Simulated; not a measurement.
**Phonons of Sn (Fd-3m, 2 atoms in the cell) against volume**

Wanted: Grüneisen parameters and pressure coefficients of the modes of Sn (Fd-3m, 2 atoms in the cell).

Program: an electronic-structure code. Level of theory: DFT PBEsol, scalar-relativistic, plane waves, PAW; PAW set soft_1. Results are calculated unless marked as measured.

Experimental background.

For Sn, alpha-Sn, diamond structure (bulk alpha-Sn, literature value), “Elemental topological Dirac semimetal: alpha-Sn on InSb(111)” (2017, arxiv:1703.07488) quotes earlier work: lattice constant a (cubic lattice constant of unstrained bulk) 6.4892 Å [Cited literature experimental value used as calculation input; measurement temperature …].

The database entry behind the starting cell differs from later determinations by our own check (about 0.3 % short, nanocrystals), so it need not match the best structure at ambient conditions.

## 1. Starting point

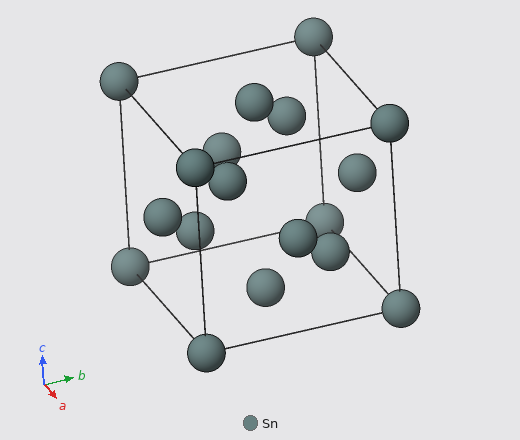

The cell as given, from a free direction (tin teal). This picture shows the conventional cell, with its axes. Some periodic images of atoms are drawn too.

Structure file:

```cif
data_structure
_symmetry_space_group_name_H-M 'P 1'
_symmetry_Int_Tables_number 1
_cell_length_a 4.5726
_cell_length_b 4.5726
_cell_length_c 4.5726
_cell_angle_alpha 60.000
_cell_angle_beta 60.000
_cell_angle_gamma 60.000
_cell_volume 67.61
loop_
_atom_site_label
_atom_site_type_symbol
_atom_site_fract_x
_atom_site_fract_y
_atom_site_fract_z
_atom_site_occupancy
Sn1 Sn 0.50000 0.50000 0.50000 1
Sn2 Sn 0.75000 0.75000 0.75000 1
```

## 2. Relaxation

Harmonic phonons are second derivatives at a point where the forces vanish, and they are wanted at zero stress, so atoms and cell are relaxed first.

input.yaml reads:

```yaml
crystal:
  lattice:
    - [0.0, 3.2333428, 3.2333428]
    - [3.2333428, 0.0, 3.2333428]
    - [3.2333428, 3.2333428, 0.0]
  atoms:
    - { symbol: Sn, position: [0.5, 0.5, 0.5] }
    - { symbol: Sn, position: [0.75, 0.75, 0.75] }
kpoints:
  mp_grid: { grid: [12, 12, 12] }
hamiltonian:
  xc: pbesol
  pseudopotentials: { kind: paw, paw: { folder: soft_1 }, xc_functional: pbe }
scf:
  occupations: { method: gaussian, width: 0.1 }
output:
  forces: true
  stress: true
  eigenvalues: true
relax:
  adjacent_minimum: "off"
  f_tol: 0.005
  max_steps: 80
  cell: { stress_tol: 0.05 }
```

On the command line:

```console
$ dft run input.yaml --threads 4 --pin off --max-ram 10240MiB --backend cpu --events-out ev --progress --plain --runs-dir out
```

Numbers of over 12 decimals in the logs are rounded to 6 here.

What it wrote:

```text
Engine: dft, aarch64-unknown-linux-gnu
Pseudopotentials: kind: paw
Pseudopotential: Sn, paw, valence charge 14, recommended cutoff 420 eV (normal), soft_1/Sn.paw
Functional definition: PBEsol
  exchange = pbesol_x
  correlation = pbesol_c
Crystal: 2 atoms, lattice volume = 67.606 Å³
Basis set: ecut = 420 eV, 1363 PW (Γ), exchange–correlation on 64×64×64 points (8 copies of the dense FFT grid, shifted against one another)
Bands: 18, of which v1, the nominal top of the filled ones, is band 14 counted from 1 (13 counted from 0)
Symmetry: 48 space group operations
Space group: Fd-3m (ITA 227), of the structure as read, at distance tolerance 4.1e-5 Å
k-points: 72 of 1728
Non-local potential: Sn, projectors of the file, l = 0: 2, l = 1: 2, l = 2: 2, l = 3: 1
PAW form: soft (Blöchl's): semilocal exchange-correlation on the pseudo side does not see the compensation charge
PAW frozen core: Sn, regenerated for the run's functional, and the local potential with it (the file was generated under x = pbe(κ = 0.804, μ = 0.219515), c = pbe(β = 0.066725))
PAW one-centre angular grid: Sn, 590 points (default); XC on 64 Gauss nodes
Initial density: superposition of atomic densities (chi_scale 0.1, normalization cell)
Initial wavefunctions: pseudopotential atomic-orbital guess
Functional: x = pbesol(κ = 0.804, μ = 0.123457), c = pbesol(β = 0.046)
SCF iter   1: F=—  HF=-11899.708604 eV  |F-HF|=—  |Δ(HF+E_count)|=         —  Δρ=2.22e-2  dr2=3.48e-1  ethr=3.10e-3  ⟨swp⟩=5.9  Hψ=7221  notcnv=0
preconditioner: auto → Kerker (q_TF=auto, 2.356 Å⁻¹)  [metal: Δε(μ)=0.090 eV  Ē_g=19.994 eV  σ=0.100 eV  W_gap=0.41  n_scr=14 (ndim 8)  ℏωp=23.9 eV  f_vac=0.003  D(μ)=0.16/eV (n_scr^D=0)]
SCF iter   2: F=—  HF=-11899.666668 eV  |F-HF|=—  |Δ(HF+E_count)|=   4.19e-2  Δρ=1.45e-2  dr2=1.67e-1  ethr=1.24e-3  ⟨swp⟩=2.0  Hψ=2087  notcnv=0
SCF iter   3: F=—  HF=-11899.633944 eV  |F-HF|=—  |Δ(HF+E_count)|=   3.27e-2  Δρ=2.69e-3  dr2=1.35e-2  ethr=5.95e-4  ⟨swp⟩=2.0  Hψ=1540  notcnv=0
SCF iter   4: F=—  HF=-11899.634484 eV  |F-HF|=—  |Δ(HF+E_count)|=   5.41e-4  Δρ=1.47e-3  dr2=2.79e-3  ethr=4.82e-5  ⟨swp⟩=2.0  Hψ=1545  notcnv=0
SCF iter   5: F=—  HF=-11899.635603 eV  |F-HF|=—  |Δ(HF+E_count)|=   1.12e-3  Δρ=2.94e-4  dr2=7.64e-5  ethr=9.97e-6  ⟨swp⟩=2.0  Hψ=1599  notcnv=0
SCF iter   6: F=—  HF=-11899.635682 eV  |F-HF|=—  |Δ(HF+E_count)|=   7.89e-5  Δρ=5.54e-5  dr2=1.40e-6  ethr=2.73e-7  ⟨swp⟩=2.3  Hψ=1799  notcnv=0
SCF iter   7: F=-11899.635688 eV  HF=-11899.635688 eV  |F-HF|=1.17e-7  |Δ(HF+E_count)|=   6.22e-6  Δρ=9.00e-6  dr2=3.43e-8  ethr=3.57e-10  ⟨swp⟩=6.0  Hψ=7035  notcnv=0
SCF 1 converged in 7 iterations: F = -11899.635688 eV  dr2 = 3.43e-8
  greatest PAW one-centre occupation: 0.991 electrons in one spin orbital (limit 2), on the Sn atom at site 1 (counted from 0), in its partial waves of l = 2
relax step   1: F+E_penalty+E_count = -11899.63568830 eV  Δ(F+E_penalty+E_count) = +0.000e0 eV  max|allowed force component| = 1.388e-17 eV/Å  Δτ_max = 0.0000 Å  P = +1.533 GPa  Ω = 67.606 Å³  (7 SCF iters, dr2 threshold 1.00e-7 eV, accepted)
Crystal: 2 atoms, lattice volume = 71.346 Å³
Basis set: ecut = 420 eV, 1411 PW (Γ), exchange–correlation on 64×64×64 points (8 copies of the dense FFT grid, shifted against one another)
Initial density: handed on by an earlier stage of this run
Initial wavefunctions: those handed on with the density
iter 1 solved again at ethr=7.34e-6 eV; its pass at ethr=3.10e-3 eV (dr2=2.05e-3 eV) is discarded
SCF iter   1: F=—  HF=-11899.642731 eV  |F-HF|=—  |Δ(HF+E_count)|=         —  Δρ=1.56e-3  dr2=2.12e-3  ethr=7.34e-6  ⟨swp⟩=2.9  Hψ=9207  notcnv=0
preconditioner: auto → Kerker (q_TF=auto, 2.334 Å⁻¹)  [metal: Δε(μ)=0.071 eV  Ē_g=19.933 eV  σ=0.100 eV  W_gap=0.37  n_scr=14 (ndim 8)  ℏωp=23.3 eV  f_vac=0.108  D(μ)=0.26/eV (n_scr^D=0)]
SCF iter   2: F=—  HF=-11899.642773 eV  |F-HF|=—  |Δ(HF+E_count)|=   4.18e-5  Δρ=1.05e-3  dr2=1.14e-3  ethr=7.34e-6  ⟨swp⟩=1.0  Hψ=1296  notcnv=0
SCF iter   3: F=—  HF=-11899.642865 eV  |F-HF|=—  |Δ(HF+E_count)|=   9.17e-5  Δρ=2.61e-4  dr2=1.24e-4  ethr=4.08e-6  ⟨swp⟩=1.0  Hψ=1296  notcnv=0
SCF iter   4: F=—  HF=-11899.642927 eV  |F-HF|=—  |Δ(HF+E_count)|=   6.26e-5  Δρ=1.40e-4  dr2=2.82e-5  ethr=4.43e-7  ⟨swp⟩=2.8  Hψ=2184  notcnv=0
SCF iter   5: F=—  HF=-11899.642946 eV  |F-HF|=—  |Δ(HF+E_count)|=   1.89e-5  Δρ=1.83e-5  dr2=3.04e-7  ethr=1.01e-7  ⟨swp⟩=2.9  Hψ=2257  notcnv=0
SCF iter   6: F=-11899.642947 eV  HF=-11899.642947 eV  |F-HF|=2.38e-8  |Δ(HF+E_count)|=   8.62e-7  Δρ=3.50e-6  dr2=7.35e-9  ethr=7.14e-10  ⟨swp⟩=7.5  Hψ=6291  notcnv=0
SCF 2 converged in 6 iterations: F = -11899.642947 eV  dr2 = 7.35e-9
relax step   2: F+E_penalty+E_count = -11899.64294716 eV  Δ(F+E_penalty+E_count) = -7.259e-3 eV  max|allowed force component| = 3.487e-17 eV/Å  Δτ_max = 0.0000 Å  P = -0.777 GPa  Ω = 71.346 Å³  energy of the carried Pulay correction = -1.593e-4 eV  (6 SCF iters, dr2 threshold 2.00e-7 eV, accepted)
Crystal: 2 atoms, lattice volume = 70.042 Å³
iter 1 solved again at ethr=8.37e-7 eV; its pass at ethr=3.10e-3 eV (dr2=2.34e-4 eV) is discarded
SCF iter   1: F=—  HF=-11899.646418 eV  |F-HF|=—  |Δ(HF+E_count)|=         —  Δρ=5.28e-4  dr2=2.38e-4  ethr=8.37e-7  ⟨swp⟩=2.4  Hψ=8235  notcnv=0
preconditioner: auto → none  [insulator: Δε(μ)=0.112 eV  Ē_g=19.988 eV  σ=0.100 eV  W_gap=0.54  n_scr=14 (ndim 8)  ℏωp=23.5 eV  f_vac=0.084  D(μ)=0.25/eV (n_scr^D=0)  ε∞_Penn≈2.4]
SCF iter   2: F=—  HF=-11899.646419 eV  |F-HF|=—  |Δ(HF+E_count)|=   1.60e-6  Δρ=2.48e-4  dr2=4.83e-5  ethr=8.37e-7  ⟨swp⟩=1.0  Hψ=1296  notcnv=0
SCF iter   3: F=—  HF=-11899.646430 eV  |F-HF|=—  |Δ(HF+E_count)|=   1.09e-5  Δρ=2.28e-5  dr2=3.08e-7  ethr=1.73e-7  ⟨swp⟩=2.0  Hψ=1584  notcnv=0
SCF iter   4: F=-11899.646430 eV  HF=-11899.646430 eV  |F-HF|=9.39e-9  |Δ(HF+E_count)|=   1.76e-7  Δρ=8.28e-6  dr2=4.02e-8  ethr=7.14e-10  ⟨swp⟩=6.9  Hψ=6336  notcnv=0
SCF 3 converged in 4 iterations: F = -11899.646430 eV  dr2 = 4.02e-8
relax step   3: F+E_penalty+E_count = -11899.64643026 eV  Δ(F+E_penalty+E_count) = -3.483e-3 eV  max|allowed force component| = 1.409e-17 eV/Å  Δτ_max = 0.0000 Å  P = -0.052 GPa  Ω = 70.042 Å³  energy of the carried Pulay correction = -1.047e-4 eV  (4 SCF iters, dr2 threshold 2.00e-7 eV, accepted)
[...]
relax step   4: F+E_penalty+E_count = -11899.64644876 eV  Δ(F+E_penalty+E_count) = -1.850e-5 eV  max|allowed force component| = 1.952e-17 eV/Å  Δτ_max = 0.0000 Å  P = +0.002 GPa  Ω = 69.950 Å³  energy of the carried Pulay correction = -1.009e-4 eV  (3 SCF iters, dr2 threshold 6.83e-9 eV, accepted)
Initial wavefunctions: pseudopotential atomic-orbital guess (no wavefunctions were taken with the density)
iter 1 solved again at ethr=2.27e-7 eV; its pass at ethr=3.10e-3 eV (dr2=6.35e-5 eV) is discarded
SCF iter   1: F=—  HF=-11899.646534 eV  |F-HF|=—  |Δ(HF+E_count)|=         —  Δρ=4.62e-5  dr2=6.69e-8  ethr=2.27e-7  ⟨swp⟩=4.0  Hψ=11103  notcnv=0
SCF iter   2: F=—  HF=-11899.646550 eV  |F-HF|=—  |Δ(HF+E_count)|=   1.57e-5  Δρ=2.28e-5  dr2=1.53e-8  ethr=2.39e-10  ⟨swp⟩=2.0  Hψ=2295  notcnv=0
SCF iter   3: F=—  HF=-11899.646554 eV  |F-HF|=—  |Δ(HF+E_count)|=   3.95e-6  Δρ=4.10e-6  dr2=5.06e-10  ethr=5.46e-11  ⟨swp⟩=2.3  Hψ=1569  notcnv=0
SCF iter   4: F=-11899.646554 eV  HF=-11899.646554 eV  |F-HF|=4.09e-10  |Δ(HF+E_count)|=   1.29e-7  Δρ=2.93e-7  dr2=1.05e-11  ethr=1.00e-12  ⟨swp⟩=5.4  Hψ=6899  notcnv=0
SCF 5 converged in 4 iterations: F = -11899.646554 eV  dr2 = 1.05e-11
relax step   5: F+E_penalty+E_count = -11899.64655419 eV  Δ(F+E_penalty+E_count) = -1.054e-4 eV  max|allowed force component| = 3.339e-17 eV/Å  Δτ_max = 0.0000 Å  P = +0.002 GPa  Ω = 69.950 Å³  stress off target by 2.29e-3 GPa  SCF on the basis re-selected at this cell (its energy is not comparable with the rows above)  (4 SCF iters)
basis re-selected at this cell: Δ(F+E_penalty+E_count) = -1.054e-4 eV, ΔP = +0.000 GPa vs the last step (what re-selecting the basis moved, of the pressure what is left beyond the Pulay correction that the steps carried, after the strain that the cell walked since its last selection, with what the two solves' SCF thresholds leave and, on support functions, any second-order correction that the steps lacked; it is no m [...]
SCF converged after 4 iterations
Free energy (F): -11899.646554 eV
Harris-Foulkes:  -11899.646554 eV  (|F-HF|=4.09e-10)
Internal energy: -11899.645310 eV  (E = F + TS)
E sigma→0 (E₀):  -11899.645932 eV
Entropy (-TS):   -0.001244 eV (-0.622 meV/atom)
Fermi energy:    7.414300 eV
--- Per-component energies (eV) ---
  E_band       = -256.825775
  E_kinetic    = 336.748439
  E_local      = -2650.997809  (includes V_loc(G=0)·N_el)
  E_nonlocal   = 293.806630
  E_hartree    = 1286.219532
  E_xc         = -248.908417
  E_vxc        = -160.233593  (∫ρ·V_xc dr)
  E_paw        = -8592.620807  (= ΣΔE_a)
  E_vpaw       = -648.589009  (= ΣTr[D̂ρ^β])
  E_aug_tail   = 0.000579  (compensation charges beyond the density's cutoff)
  E_ewald      = -2324.463136
  E_core_change = 0.569679  (= ΣΔE_core)
  E_smearing   = -0.001244  (= −TS)
  E_closure    = 0.000000  (closes the sum)
  Σ components = -11899.646554   (vs F -11899.646554, Δ=0.00e0)
--- Forces (eV/Å), atoms counted from 1 ---
  atom   1  Sn    -0.00000000    -0.00000000    -0.00000000
  atom   2  Sn     0.00000000    -0.00000000     0.00000000
  max |Σ_I F_I| component: 4.63e-17 eV/Å
--- Stress (GPa, compression-positive) ---
        0.002285       0.000000      -0.000000
       -0.000000       0.002285       0.000000
        0.000000       0.000000       0.002285
  P = ⅓ Tr σ = 0.0023 GPa (0.023 kbar)
--- Band table (eV; the first three rows and the last of 72) ---
  k-point 0: bands = [... 10 lower, -3.0429, 6.5756, 7.5195, 7.5195, 7.5195, 9.5780, 9.5780, 9.5780]
  k-point 1: bands = [... 10 lower, -2.9771, 5.7844, 7.3828, 7.3828, 7.8717, 9.7540, 9.7540, 9.8450]
  k-point 2: bands = [... 10 lower, -2.7824, 4.5799, 7.0900, 7.0900, 7.8920, 10.1284, 10.1284, 10.6808]
  k-point 71: bands = [... 10 lower, 0.0332, 0.0332, 4.4687, 4.4687, 10.7570, 10.7570, 11.4022, 11.4022]
--- Relaxed structure (4 steps of the walk, 4 accepted, 1 SCFs on fresh bases) ---
  F+E_penalty+E_count = -11899.64655419 eV   max|allowed force component| = 3.339e-17 eV/Å   (the final SCF, on the basis selected at the relaxed cell)
  cell:  # Å, volume = 69.9500 Å³
    - [0, 3.270287, 3.270287]
    - [3.270287, 0, 3.270287]
    - [3.270287, 3.270287, 0]
  atoms:
    - { symbol: Sn, position: [0.5, 0.5, 0.5] }
    - { symbol: Sn, position: [0.750000, 0.750000, 0.750000] }
```

Elapsed: 6 s, on 4 threads of Arm Neoverse V2, shared host; peak memory 0.4 GiB.

The steps of the relaxation:

```
step  energy less that of the first step (eV)  largest force component (eV/Å)  pressure (GPa)  volume (Å³)
   1                                   0.0000                          0.0000            1.53        67.61
   2                                  -0.0073                          0.0000           -0.78        71.35
   3                                  -0.0107                          0.0000           -0.05        70.04
   4                                  -0.0108                          0.0000            0.00        69.95
  5*                                  -0.0109                          0.0000            0.00        69.95
```

Relaxation steps marked * repeat the geometry before them on a plane-wave basis chosen anew for their cell, so energy and pressure can jump there.

Forces are held to the 48 operations that the run works with; a distortion that breaks them can't arise in this run.

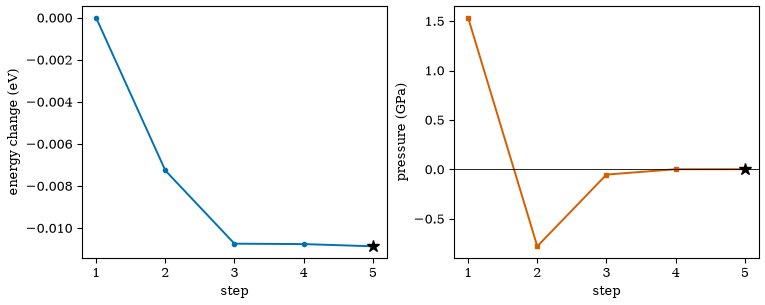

Energy and pressure along the relaxation. Stars mark steps on a basis chosen anew.

```
conventional cell, symmetrised  before  after  change
                         a (Å)   6.467  6.541  +1.1 %
                         b (Å)   6.467  6.541  +1.1 %
                         c (Å)   6.467  6.541  +1.1 %
              volume (Å³/atom)   33.80  34.97  +3.5 %
```

The relaxed structure:

```cif
data_structure
_symmetry_space_group_name_H-M 'P 1'
_symmetry_Int_Tables_number 1
_cell_length_a 4.6249
_cell_length_b 4.6249
_cell_length_c 4.6249
_cell_angle_alpha 60.000
_cell_angle_beta 60.000
_cell_angle_gamma 60.000
_cell_volume 69.95
loop_
_atom_site_label
_atom_site_type_symbol
_atom_site_fract_x
_atom_site_fract_y
_atom_site_fract_z
_atom_site_occupancy
Sn1 Sn 0.50000 0.50000 0.50000 1
Sn2 Sn 0.75000 0.75000 0.75000 1
```

Numbers from this step:

| Item | Value |
| --- | --- |
| pressure | 0.002285 GPa |
| volume per atom | 34.97 Å³ |
| gap on the k-mesh | 0 eV |

In this step the volume went from 33.80 to 34.97 Å³/atom.

## 3. Tight relaxation

At this level the gap closes at Γ, and partly filled states there would soften the modes. So, after a tight relaxation on a Γ-centred mesh that is not shown, the volume is relaxed again on 12×12×12 points shifted off Γ, the mesh of all runs that follow.

input.yaml, the sections that differ from step 2:

```yaml
crystal:
  lattice:
    - [0.0, 3.2702872876, 3.2702872876]
    - [3.2702872876, 0.0, 3.2702872876]
    - [3.2702872876, 3.2702872876, 0.0]
  atoms:
    - { symbol: Sn, position: [0.5, 0.5, 0.5] }
    - { symbol: Sn, position: [0.75, 0.75, 0.75] }
kpoints:
  mp_grid: { grid: [12, 12, 12], shift: [0.5, 0.5, 0.5] }
scf:
  occupations: { method: gaussian, width: 0.015 }
relax:
  adjacent_minimum: "off"
  f_tol: 0.001
  max_steps: 60
  cell: { stress_tol: 0.01, fix: [shape] }
# hamiltonian, output: as in step 2
```

What it wrote:

```text
[...]
k-point 181: bands = [... 10 lower, -1.4051, 1.2083, 5.6985, 6.2694, 7.9788, 10.5326, 10.8371, 13.2647]
--- Relaxed structure (3 steps of the walk, 2 accepted, 1 SCFs on fresh bases) ---
[...]
cell:  # Å, volume = 69.9102 Å³
    - [0, 3.269667, 3.269667]
    - [3.269667, 0, 3.269667]
    - [3.269667, 3.269667, 0]
  atoms:
    - { symbol: Sn, position: [0.499938, 0.499938, 0.499938] }
    - { symbol: Sn, position: [0.750062, 0.750062, 0.750062] }
[key lines of the parts left out:]
SCF converged after 4 iterations
Free energy (F): -11899.646822 eV
Fermi energy:    7.457786 eV
P = ⅓ Tr σ = -0.0020 GPa (-0.020 kbar)
```

Run time: 13 s. Hardware: 4 threads; peak memory 0.49 GiB.

Little changed from the start: no atom moved by 0.005 Å and no cell edge by 0.1 %.

Numbers from this step:

```yaml
pressure: -0.001970 GPa
volume_per_atom: 34.96 Å³
```

The largest force component left is 0.13 meV/Å and the pressure is -0.002 GPa, within the tolerances set. The cell now holds 34.96 Å³/atom.

## 4. Zone-centre response at rest

Phonons follow from the second derivative of the energy, found here by linear response.

The modes at rest are the reference of the series.

input.yaml, the sections that differ from step 3:

```yaml
crystal:
  lattice:
    - [0.0, 3.2696672042, 3.2696672042]
    - [3.2696672042, 0.0, 3.2696672042]
    - [3.2696672042, 3.2696672042, 0.0]
  atoms:
    - { symbol: Sn, position: [0.4999382461, 0.4999382461, 0.4999382461] }
    - { symbol: Sn, position: [0.7500617539, 0.7500617539, 0.7500617539] }
output:
  eigenvalues: true
phonons:
  method: dfpt
# kpoints, hamiltonian, scf: as in step 3
# relax: removed
```

What it wrote:

```text
[...]
Crystal: 2 atoms, lattice volume = 69.910 Å³
Basis set: ecut = 420 eV, 1363 PW (Γ), exchange–correlation on 64×64×64 points (8 copies of the dense FFT grid, shifted against one another)
Bands: 18, of which v1, the nominal top of the filled ones, is band 14 counted from 1 (13 counted from 0)
Symmetry: 12 space group operations
k-points: 468 of 1728 (irreducible under 2 space group operations, time reversal used)
[...]
SCF iter   1: F=—  HF=-11899.716165 eV  |F-HF|=—  |Δ(HF+E_count)|=         —  Δρ=2.13e-2  dr2=3.33e-1  ethr=3.10e-3  ⟨swp⟩=6.0  Hψ=46858  notcnv=0
[...]
SCF iter   9: F=-11899.646822 eV  HF=-11899.646822 eV  |F-HF|=1.82e-12  |Δ(HF+E_count)|=  3.64e-12  Δρ=2.90e-8  dr2=6.33e-13  ethr=1.00e-12  ⟨swp⟩=6.8  Hψ=38671  notcnv=0
SCF 1 converged in 9 iterations: F = -11899.646822 eV  dr2 = 6.33e-13
[...]
DFPT response loops at Γ: preconditioner auto → Kerker (q_TF=auto, 2.342 Å⁻¹) (partly filled bands, converged f_vac=0.086); β = 1.00, the filter's whole step (`scf.mixing.beta` (0.50) is not read by the response loops under this deck's `scf.mixing.preconditioner`; to damp them name `kerker` or `kerker_dos`, under which they read `scf.mixing.beta`, and type it under 1.00, their step now; both keys bind the ground state too); Broyden in place of MSR1
SCF converged after 9 iterations
Free energy (F): -11899.646822 eV
[...]
Internal energy: -11899.646821 eV  (E = F + TS)
E sigma→0 (E₀):  -11899.646822 eV
Entropy (-TS):   -0.000001 eV (-0.000 meV/atom)
Fermi energy:    7.457786 eV
[...]
--- Band table (eV; the first three rows and the last of 468) ---
  k-point 0: bands = [... 10 lower, -3.0223, 6.3220, 7.4883, 7.4883, 7.6890, 9.6349, 9.6349, 9.6433]
  k-point 1: bands = [... 10 lower, -2.9346, 5.5140, 7.1079, 7.4209, 8.0629, 9.7297, 9.7809, 10.1763]
  k-point 2: bands = [... 10 lower, -2.7191, 4.3523, 6.7372, 7.1540, 8.0597, 10.0666, 10.2504, 10.9780]
  k-point 467: bands = [... 10 lower, -1.4480, 1.2099, 6.1399, 6.3195, 7.5666, 10.5873, 10.7103, 13.0636]
--- Phonons (Γ-DFPT): 1 representative perturbation + reference, on 468 of 1728 k-points (Σ response iterations 3) ---
  k mesh reduced under 2 symmetry operations, with k and −k counted as one. Each operation leaves every solved perturbation unchanged. A smaller set is not used because it would not reduce the number of displacements times k-points to solve
  ASR residual: 2.799e-5 → 0.000e0 eV/Å²; symmetrization residual: 1.471e-12 eV/Å²
  ASR residual per site (eV/Å²): 2.80e-5 2.80e-5
  Γ frequencies (cm⁻¹): 0.00 0.00 0.00 187.75 187.75 187.87
  non-analytic LO–TO correction: not included (Born effective charges unavailable; polar crystals: no LO–TO splitting at Γ)
```

Elapsed: 28 s, on 4 threads; peak memory 1.7 GiB; 1.8 min of CPU time.

This step gave:

| Property | Result |
| --- | --- |
| sum-rule residual before enforcement | 2.80e-5 eV/Å² |
| highest optical mode at the zone centre (no LO-TO term) | 187.9 cm⁻¹ |
| lowest optical zone-centre mode | 187.8 cm⁻¹ |

Patterns of degenerate modes are one choice out of their space. Modes at Γ:

```
mode  frequency (cm⁻¹)
   1               0.0
   2               0.0
   3               0.0
   4             187.8
   5             187.8
   6             187.9
```

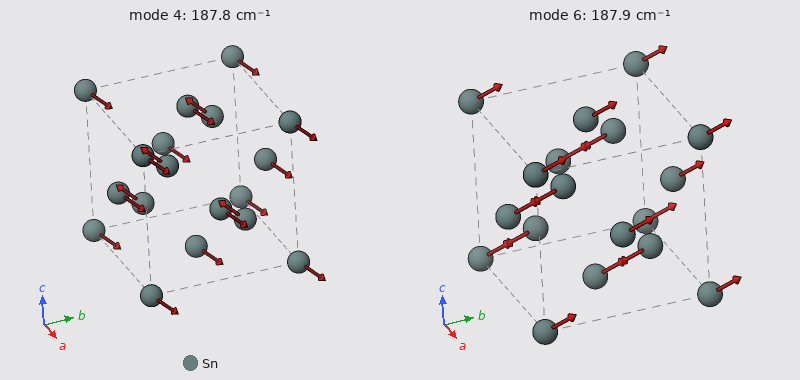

Displacement patterns of modes 4 and 6 at Γ; arrows are exaggerated. Some periodic images of atoms are drawn too.

Before it was imposed, the acoustic sum rule was missed by 2.8e-5 eV/Å². Small misses are needed for a sound result but don't prove that mesh and cutoff are converged. The lowest optical mode is real, 188 cm⁻¹.

(Continued in part 2 of 2.)

[Logs are printed without paths, hosts, clocks, repeated set-up lines and the standing remarks that a program may print on its own settings, such as how far it seeks lower states.]

[Hosts, paths, dates, database ids (printed as entryN), source tags and the programs' standing remarks are cut or masked in the printed files.]
